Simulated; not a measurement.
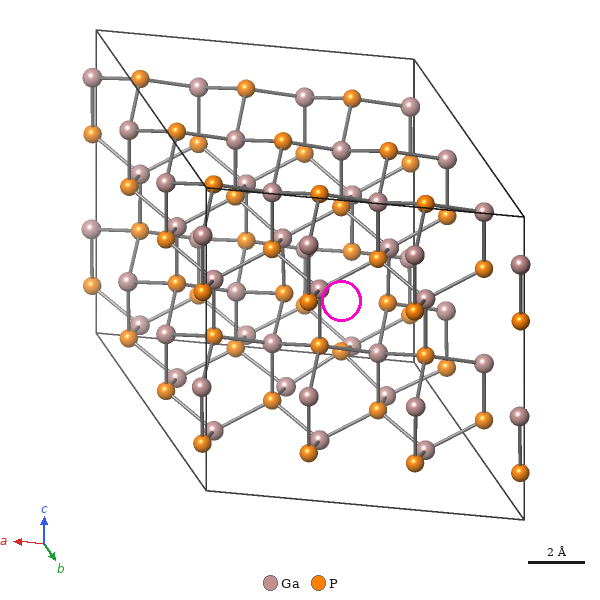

Ball-and-stick representation of a periodic structure, projected from a general direction. Atoms at the boundary of the supercell (the box) are drawn once for each face, edge or corner they touch. The host is GaP, in a cell of 72 sites, and the cell carries a charge of -1. A ring marks the defect's site.

Question: What imperfection does the supercell contain?

Answer: A gallium vacancy. Around the empty site lie four P at about 2.1 to 2.3 Å.

The atoms were relaxed in the host's cell with DFT PBE, scalar-relativistic, plane waves, PAW.

The PBE relaxation behind this (71 atoms in its input) took 2.3 min of wall time on 4 threads of Arm Neoverse V1, with a peak memory of 1.9 GiB. The machine was shared, so the time is rough. The program was a development build.
